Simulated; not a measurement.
# Geometry relaxation, with input and output: AgSi$_{53}$H (charge −2) (part 1 of 3)

AgSi$_{53}$H (defect cell, 55 atoms in the cell, total charge −2), computed with DFT PBE, scalar-relativistic, plane waves, PAW, no spin polarisation.

The structure derives from an entry of the Crystallography Open Database. Figures and captions count atoms from 1; the log counts them from 0 in places.

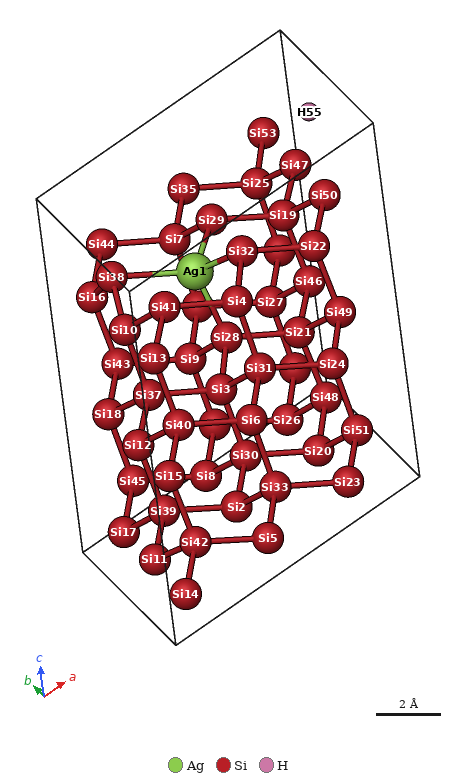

*The starting structure (ball-and-stick view of the cell of the calculation, seen slightly off an axis; atoms are numbered from 1 in the order of the input).*

## Input file
```yaml
crystal:
  lattice:
    - [8.2045149731, 0.0, -8.2045149731]
    - [0.0, 8.2045149731, -8.2045149731]
    - [8.2045149731, 8.2045149731, 0.0]
  atoms:
    - { symbol: Ag, position: [0.3865047569, 0.4286985128, 0.7602587097] }
    - { symbol: Si, position: [0.4235130449, 0.4168246209, 0.0810779454] }
    - { symbol: Si, position: [0.4235713733, 0.4168317963, 0.4124312724] }
    - { symbol: Si, position: [0.4235602734, 0.0792816218, 0.7499715883] }
    - { symbol: Si, position: [0.4235321028, 0.0792502897, 0.080932586] }
    - { symbol: Si, position: [0.4206675664, 0.0823799921, 0.41532524] }
    - { symbol: Si, position: [0.4235528287, 0.7483218853, 0.749811319] }
    - { symbol: Si, position: [0.4241945654, 0.7477633806, 0.0808548889] }
    - { symbol: Si, position: [0.4235798174, 0.74814385, 0.4121489021] }
    - { symbol: Si, position: [0.0884888712, 0.4094333005, 0.7426105244] }
    - { symbol: Si, position: [0.0883194094, 0.4094753479, 0.0933560803] }
    - { symbol: Si, position: [0.0842764194, 0.4161572236, 0.4166499066] }
    - { symbol: Si, position: [0.084199845, 0.0836168343, 0.7492017024] }
    - { symbol: Si, position: [0.0879879337, 0.081823274, 0.0819646836] }
    - { symbol: Si, position: [0.0841791572, 0.0836270362, 0.4167316087] }
    - { symbol: Si, position: [0.0884951054, 0.7601239319, 0.7425946795] }
    - { symbol: Si, position: [0.0880009251, 0.7488958517, 0.0819132738] }
    - { symbol: Si, position: [0.0880235828, 0.7488838788, 0.4149317366] }
    - { symbol: Si, position: [0.743607479, 0.4182472616, 0.7512495655] }
    - { symbol: Si, position: [0.7579028334, 0.4151200343, 0.0803093557] }
    - { symbol: Si, position: [0.7435241878, 0.418246495, 0.4207112921] }
    - { symbol: Si, position: [0.7432513486, 0.0876644842, 0.751409346] }
    - { symbol: Si, position: [0.7535687923, 0.0826388194, 0.0818466344] }
    - { symbol: Si, position: [0.7535869774, 0.082618242, 0.4156683921] }
    - { symbol: Si, position: [0.7579446283, 0.747230325, 0.7481964214] }
    - { symbol: Si, position: [0.7578953032, 0.7473000589, 0.080341243] }
    - { symbol: Si, position: [0.7536111119, 0.7488630068, 0.4156339477] }
    - { symbol: Si, position: [0.495589556, 0.5013383526, 0.5025202889] }
    - { symbol: Si, position: [0.4978939621, 0.5026155177, 0.8342750976] }
    - { symbol: Si, position: [0.5077359151, 0.497446041, 0.1643371846] }
    - { symbol: Si, position: [0.5033186976, 0.166229381, 0.4993633097] }
    - { symbol: Si, position: [0.4955891391, 0.1717612337, 0.8326962845] }
    - { symbol: Si, position: [0.5033061065, 0.1662332132, 0.1647811882] }
    - { symbol: Si, position: [0.5033648168, 0.8318636456, 0.4992317664] }
    - { symbol: Si, position: [0.5077843387, 0.8313383545, 0.8305538329] }
    - { symbol: Si, position: [0.5077466857, 0.8312420365, 0.1641050468] }
    - { symbol: Si, position: [0.1739080784, 0.4984062206, 0.4944657246] }
    - { symbol: Si, position: [0.099850134, 0.5225961546, 0.8569888778] }
    - { symbol: Si, position: [0.1738622744, 0.4984479978, 0.1669710943] }
    - { symbol: Si, position: [0.1700106583, 0.1658777347, 0.4989249872] }
    - { symbol: Si, position: [0.1739059443, 0.1612952006, 0.8314894835] }
    - { symbol: Si, position: [0.1738745457, 0.161314581, 0.1670524319] }
    - { symbol: Si, position: [0.1739264179, 0.8339487259, 0.4944309086] }
    - { symbol: Si, position: [0.1739127576, 0.8339615777, 0.8314676201] }
    - { symbol: Si, position: [0.1732931911, 0.8314078287, 0.1645104504] }
    - { symbol: Si, position: [0.8329516242, 0.4987239616, 0.5010272741] }
    - { symbol: Si, position: [0.8373848945, 0.4958443611, 0.8289127232] }
    - { symbol: Si, position: [0.8371546681, 0.4959291038, 0.1716328053] }
    - { symbol: Si, position: [0.8328703716, 0.1679965018, 0.5011588422] }
    - { symbol: Si, position: [0.8328576473, 0.1680024317, 0.8317070289] }
    - { symbol: Si, position: [0.8376452707, 0.1652538509, 0.1654143539] }
    - { symbol: Si, position: [0.837679817, 0.8323618251, 0.4983176404] }
    - { symbol: Si, position: [0.8372547101, 0.8385245821, 0.8289668293] }
    - { symbol: Si, position: [0.8376602996, 0.8323822455, 0.1653882033] }
    - { symbol: H, position: [-0.0607870044, 0.5762722452, 0.9092236089] }
  host:
    lattice:
      - [0.0, 2.7348383244, 2.7348383244]
      - [2.7348383244, 0.0, 2.7348383244]
      - [2.7348383244, 2.7348383244, 0.0]
    atoms:
      - { symbol: Si, position: [0.75, 0.75, 0.75] }
      - { symbol: Si, position: [0.5, 0.5, 0.5] }
total_charge: -2
basis:
  ecutwfc: 420
  xc_grid: 2
kpoints:
  mp_grid: { grid: [2, 2, 2], shift: [0.0, 0.0, 0.0] }
hamiltonian:
  xc: pbe
scf:
  occupations: { method: gaussian, width: 0.01 }
output:
  forces: true
  stress: false
  eigenvalues: true
  charged_corrections:
    defect_position: [0.41666667, 0.41666667, 0.75]
    epsilon: [[12.9813, 0.0, 0.0], [0.0, 12.9813, 0.0], [0.0, 0.0, 12.9813]]
relax:
  adjacent_minimum: "off"
  f_tol: 0.025
  max_steps: 60
```

Hardware: 8 threads of Arm Neoverse V1, 24 GiB of memory available, shared host.

Launch command:
```bash
dft run input.yaml --threads 8 --pin off --max-ram 22528MiB --backend cpu --events-out ev --progress --plain --runs-dir out
```

## Output
```
Engine: dft, aarch64-unknown-linux-gnu
Pseudopotentials: kind: paw
Pseudopotential: Ag, paw, valence charge 19, recommended cutoff 420 eV (normal), Ag.paw
Pseudopotential: Si, paw, valence charge 4, recommended cutoff 420 eV (normal), Si.paw
Pseudopotential: H, paw, valence charge 1, recommended cutoff 420 eV (normal), H.paw
Functional definition: PBE
  parameter kappa = 0.804
  parameter beta = 0.06672455060314922
  exchange = pbe_x(kappa = kappa, mu = beta*pi^2/3)
  correlation = pbe_c(beta = beta)
Crystal: 55 atoms, lattice volume = 1104.559 Å³
Basis set: ecut = 420 eV, 21595 PW (Γ), exchange–correlation on 160×160×160 points (8 copies of the dense FFT grid, shifted against one another)
Bands: 172, of which v1, the nominal top of the filled ones, is band 117 counted from 1 (116 counted from 0)
Symmetry: 1 space group operations
Space group: P1 (ITA 1), of the structure as read, at distance tolerance 1.0e-4 Å
k-points: 8
Non-local potential: Ag, projectors of the file, l = 0: 3, l = 1: 2, l = 2: 2, l = 3: 1
Non-local potential: Si, projectors of the file, l = 0: 2, l = 1: 2, l = 2: 2
Non-local potential: H, projectors of the file, l = 0: 2, l = 1: 1
PAW form: soft (Blöchl's): semilocal exchange-correlation on the pseudo side does not see the compensation charge
PAW one-centre angular grid: Ag, 590 points (default); XC on 64 Gauss nodes
PAW one-centre angular grid: Si, 110 points (default); XC on 64 Gauss nodes
PAW one-centre angular grid: H, 110 points (default); XC on 64 Gauss nodes
Initial density: superposition of atomic densities (neutral atoms scaled as one to the charged cell's electrons: chi_scale 0, normalization atom), corrected by the library's trained network
Initial wavefunctions: pseudopotential atomic-orbital guess
Functional: x = pbe(κ = 0.804, μ = 0.2195149727645171), c = pbe(β = 0.06672455060314922)
SCF iter   1: F=—  HF=-41288.674279 eV  |F-HF|=—  |Δ(HF+E_count)|=         —  Δρ=1.70e-2  dr2=7.09e0  ethr=1.77e-3  ⟨swp⟩=6.4  Hψ=6418  notcnv=0  defer=194
preconditioner: auto → Resta (q_TF=auto, 2.107 Å⁻¹)  ε∞=5.7  [insulator: Δε(μ)=0.087 eV  Ē_g=7.714 eV  σ=0.010 eV  W_gap=0.53  n_scr=168 (ndim 8)  ℏωp=16.8 eV  f_vac=0.000  D(μ)=33.73/eV (n_scr^D=258)  ε∞_Penn≈5.7]
SCF iter   2: F=—  HF=-41287.826834 eV  |F-HF|=—  |Δ(HF+E_count)|=   8.47e-1  Δρ=3.61e-3  dr2=4.03e-1  ethr=1.77e-3  ⟨swp⟩=3.0  Hψ=2569  notcnv=0  defer=260
SCF iter   3: F=—  HF=-41287.750986 eV  |F-HF|=—  |Δ(HF+E_count)|=   7.58e-2  Δρ=1.91e-3  dr2=2.41e-1  ethr=1.72e-4  ⟨swp⟩=2.0  Hψ=1605  notcnv=0  defer=394
SCF iter   4: F=—  HF=-41287.741380 eV  |F-HF|=—  |Δ(HF+E_count)|=   9.61e-3  Δρ=1.28e-3  dr2=7.99e-2  ethr=1.03e-4  ⟨swp⟩=2.5  Hψ=1351  notcnv=0  defer=394
SCF iter   5: F=—  HF=-41287.732857 eV  |F-HF|=—  |Δ(HF+E_count)|=   8.52e-3  Δρ=7.85e-4  dr2=3.81e-2  ethr=3.42e-5  ⟨swp⟩=1.6  Hψ=1541  notcnv=0  defer=394
SCF iter   6: F=—  HF=-41287.734341 eV  |F-HF|=—  |Δ(HF+E_count)|=   1.48e-3  Δρ=1.27e-3  dr2=1.25e-1  ethr=1.63e-5  ⟨swp⟩=2.0  Hψ=1035  notcnv=0  defer=394  recentre
SCF iter   7: F=—  HF=-41287.731511 eV  |F-HF|=—  |Δ(HF+E_count)|=   2.83e-3  Δρ=3.73e-4  dr2=1.09e-2  ethr=1.63e-5  ⟨swp⟩=1.9  Hψ=993  notcnv=0  defer=394
SCF iter   8: F=—  HF=-41287.731597 eV  |F-HF|=—  |Δ(HF+E_count)|=   8.64e-5  Δρ=4.65e-5  dr2=1.47e-4  ethr=4.65e-6  ⟨swp⟩=1.0  Hψ=1207  notcnv=0  defer=394
SCF iter   9: F=-41287.731592 eV  HF=-41287.731593 eV  |F-HF|=1.52e-6  |Δ(HF+E_count)|=   3.67e-6  Δρ=9.07e-6  dr2=2.37e-6  ethr=6.68e-9  ⟨swp⟩=12.9  Hψ=8285  notcnv=0
SCF 1 converged in 9 iterations: F = -41287.731592 eV  dr2 = 2.37e-6
  greatest PAW one-centre occupation: 1.001 electrons in one spin orbital (limit 2), on the Ag atom at site 0 (counted from 0), in its partial waves of l = 0
relax step   1: F+E_penalty+E_count = -41287.73159179 eV  Δ(F+E_penalty+E_count) = +0.000e0 eV  max|allowed force component| = 3.468e-1 eV/Å  Δτ_max = 0.0000 Å  (9 SCF iters, dr2 threshold 1.56e-5 eV, accepted)
Initial density: handed on by an earlier stage of this run
Initial wavefunctions: those handed on with the density
iter 1 solved again at ethr=1.13e-5 eV; its pass at ethr=3.10e-3 eV (dr2=2.65e-2 eV) is discarded
SCF iter   1: F=—  HF=-41287.759376 eV  |F-HF|=—  |Δ(HF+E_count)|=         —  Δρ=8.79e-4  dr2=2.67e-2  ethr=1.13e-5  ⟨swp⟩=2.0  Hψ=3366  notcnv=0  defer=394
preconditioner: auto → Kerker (q_TF=auto, 2.107 Å⁻¹)  [metal: Δε(μ)=0.007 eV  Ē_g=7.788 eV  σ=0.010 eV  W_gap=0.37  n_scr=168 (ndim 8)  ℏωp=16.8 eV  f_vac=0.000  D(μ)=56.45/eV (n_scr^D=530)]
SCF iter   2: F=—  HF=-41287.756026 eV  |F-HF|=—  |Δ(HF+E_count)|=   3.35e-3  Δρ=4.87e-4  dr2=1.14e-2  ethr=1.13e-5  ⟨swp⟩=2.0  Hψ=1056  notcnv=0  defer=394
SCF iter   3: F=—  HF=-41287.756148 eV  |F-HF|=—  |Δ(HF+E_count)|=   1.22e-4  Δρ=8.42e-4  dr2=4.72e-2  ethr=4.85e-6  ⟨swp⟩=2.8  Hψ=1627  notcnv=0  defer=394  recentre
SCF iter   4: F=—  HF=-41287.754884 eV  |F-HF|=—  |Δ(HF+E_count)|=   1.26e-3  Δρ=1.72e-4  dr2=2.08e-3  ethr=4.85e-6  ⟨swp⟩=2.0  Hψ=1064  notcnv=0  defer=394
SCF iter   5: F=—  HF=-41287.755203 eV  |F-HF|=—  |Δ(HF+E_count)|=   3.19e-4  Δρ=9.26e-5  dr2=8.02e-4  ethr=8.90e-7  ⟨swp⟩=1.9  Hψ=1004  notcnv=0  defer=394
SCF iter   6: F=—  HF=-41287.755177 eV  |F-HF|=—  |Δ(HF+E_count)|=   2.55e-5  Δρ=6.95e-5  dr2=3.76e-4  ethr=3.43e-7  ⟨swp⟩=1.0  Hψ=982  notcnv=0  defer=394
SCF iter   7: F=—  HF=-41287.755162 eV  |F-HF|=—  |Δ(HF+E_count)|=   1.56e-5  Δρ=1.82e-5  dr2=1.45e-5  ethr=1.60e-7  ⟨swp⟩=1.9  Hψ=994  notcnv=0  defer=394
SCF iter   8: F=-41287.755161 eV  HF=-41287.755161 eV  |F-HF|=2.02e-7  |Δ(HF+E_count)|=   6.70e-7  Δρ=2.98e-6  dr2=3.34e-7  ethr=3.21e-9  ⟨swp⟩=11.2  Hψ=6693  notcnv=0
SCF 2 converged in 8 iterations: F = -41287.755161 eV  dr2 = 3.34e-7
relax step   2: F+E_penalty+E_count = -41287.75516083 eV  Δ(F+E_penalty+E_count) = -2.357e-2 eV  max|allowed force component| = 1.385e-1 eV/Å  Δτ_max = 0.0335 Å  (8 SCF iters, dr2 threshold 7.52e-6 eV, accepted)
SCF iter   1: F=—  HF=-41287.761168 eV  |F-HF|=—  |Δ(HF+E_count)|=         —  Δρ=7.95e-4  dr2=6.92e-3  ethr=1.44e-4  ⟨swp⟩=3.0  Hψ=2455  notcnv=0  defer=394
preconditioner: auto → Kerker (q_TF=auto, 2.107 Å⁻¹)  [metal: Δε(μ)=0.009 eV  Ē_g=7.786 eV  σ=0.010 eV  W_gap=0.47  n_scr=168 (ndim 8)  ℏωp=16.8 eV  f_vac=0.000  D(μ)=50.47/eV (n_scr^D=458)]
SCF iter   2: F=—  HF=-41287.760244 eV  |F-HF|=—  |Δ(HF+E_count)|=   9.24e-4  Δρ=4.36e-4  dr2=2.25e-3  ethr=2.96e-6  ⟨swp⟩=2.0  Hψ=2056  notcnv=0  defer=394
SCF iter   3: F=—  HF=-41287.759958 eV  |F-HF|=—  |Δ(HF+E_count)|=   2.86e-4  Δρ=1.67e-4  dr2=2.82e-4  ethr=9.61e-7  ⟨swp⟩=2.0  Hψ=1916  notcnv=0  defer=394
SCF iter   4: F=—  HF=-41287.760341 eV  |F-HF|=—  |Δ(HF+E_count)|=   3.82e-4  Δρ=3.29e-5  dr2=3.46e-5  ethr=1.20e-7  ⟨swp⟩=2.0  Hψ=1900  notcnv=0  defer=394
SCF iter   5: F=—  HF=-41287.760339 eV  |F-HF|=—  |Δ(HF+E_count)|=   1.31e-6  Δρ=1.12e-5  dr2=6.61e-6  ethr=1.48e-8  ⟨swp⟩=2.0  Hψ=1513  notcnv=0  defer=394
SCF iter   6: F=-41287.760339 eV  HF=-41287.760339 eV  |F-HF|=2.98e-7  |Δ(HF+E_count)|=   9.47e-8  Δρ=3.26e-6  dr2=5.48e-7  ethr=5.12e-10  ⟨swp⟩=10.2  Hψ=7839  notcnv=0
SCF 3 converged in 6 iterations: F = -41287.760339 eV  dr2 = 5.48e-7
relax step   3: F+E_penalty+E_count = -41287.76033907 eV  Δ(F+E_penalty+E_count) = -5.178e-3 eV  max|allowed force component| = 4.612e-2 eV/Å  Δτ_max = 0.0321 Å  (6 SCF iters, dr2 threshold 1.20e-6 eV, accepted)
SCF iter   1: F=—  HF=-41287.761262 eV  |F-HF|=—  |Δ(HF+E_count)|=         —  Δρ=3.24e-4  dr2=1.16e-3  ethr=4.49e-6  ⟨swp⟩=3.0  Hψ=2658  notcnv=0  defer=394
preconditioner: auto → Kerker (q_TF=auto, 2.107 Å⁻¹)  [metal: Δε(μ)=0.009 eV  Ē_g=7.785 eV  σ=0.010 eV  W_gap=0.48  n_scr=168 (ndim 8)  ℏωp=16.8 eV  f_vac=0.000  D(μ)=51.94/eV (n_scr^D=458)]
SCF iter   2: F=—  HF=-41287.761059 eV  |F-HF|=—  |Δ(HF+E_count)|=   2.03e-4  Δρ=1.76e-4  dr2=3.83e-4  ethr=4.94e-7  ⟨swp⟩=2.0  Hψ=2011  notcnv=0  defer=394
SCF iter   3: F=—  HF=-41287.760971 eV  |F-HF|=—  |Δ(HF+E_count)|=   8.80e-5  Δρ=5.31e-5  dr2=7.60e-5  ethr=1.63e-7  ⟨swp⟩=2.0  Hψ=1910  notcnv=0  defer=394
SCF iter   4: F=—  HF=-41287.761418 eV  |F-HF|=—  |Δ(HF+E_count)|=   4.47e-4  Δρ=2.61e-5  dr2=2.43e-5  ethr=3.25e-8  ⟨swp⟩=2.0  Hψ=1918  notcnv=0  defer=394
SCF iter   5: F=—  HF=-41287.761415 eV  |F-HF|=—  |Δ(HF+E_count)|=   3.64e-6  Δρ=7.77e-6  dr2=6.57e-6  ethr=1.04e-8  ⟨swp⟩=2.0  Hψ=1852  notcnv=0  defer=394
SCF iter   6: F=—  HF=-41287.761414 eV  |F-HF|=—  |Δ(HF+E_count)|=   9.86e-7  Δρ=2.22e-6  dr2=1.86e-7  ethr=2.81e-9  ⟨swp⟩=2.0  Hψ=1474  notcnv=0  defer=394
SCF iter   7: F=-41287.761414 eV  HF=-41287.761414 eV  |F-HF|=6.69e-10  |Δ(HF+E_count)|=   9.06e-9  Δρ=5.67e-7  dr2=8.50e-9  ethr=4.27e-11  ⟨swp⟩=10.2  Hψ=6500  notcnv=0
SCF 4 converged in 7 iterations: F = -41287.761414 eV  dr2 = 8.50e-9
relax step   4: F+E_penalty+E_count = -41287.76141372 eV  Δ(F+E_penalty+E_count) = -1.075e-3 eV  max|allowed force component| = 1.343e-2 eV/Å  Δτ_max = 0.0075 Å  (7 SCF iters, accepted)
```

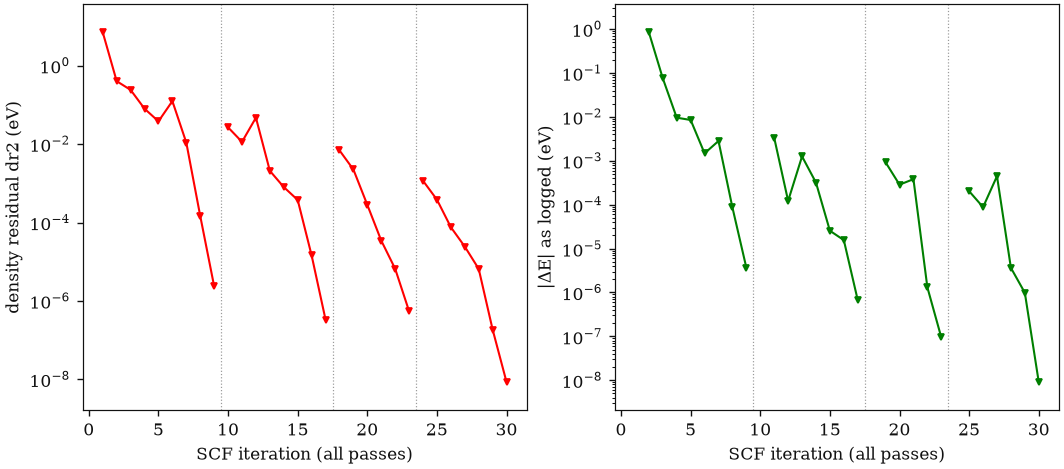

*Convergence of the self-consistent field: density residual dr2 and size of the energy change against the SCF iteration. The dotted lines part the SCF passes of the relaxation: geometry steps, rejected trials and re-solves on a re-selected basis.*

The passes take 9, 8, 6 and 7 iterations.

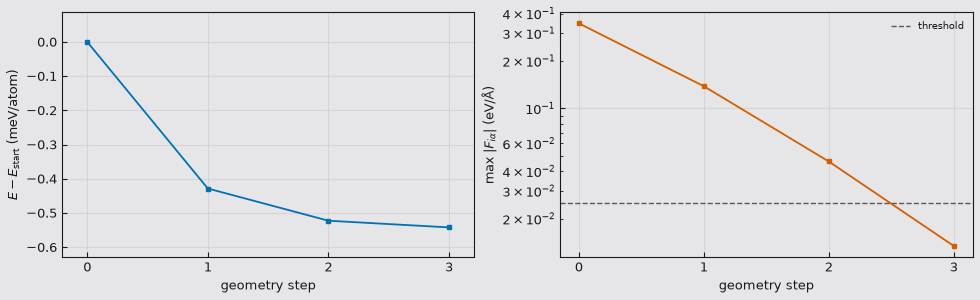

*Progress of the relaxation, step by step (the first geometry is step 0 here and step 1 in the log).*

Time and hardware: the PBE relaxation behind this (55 atoms in its input) took 87 s of wall time on 8 threads of Arm Neoverse V1. The machine was shared, so the time is rough. The program was a development build.
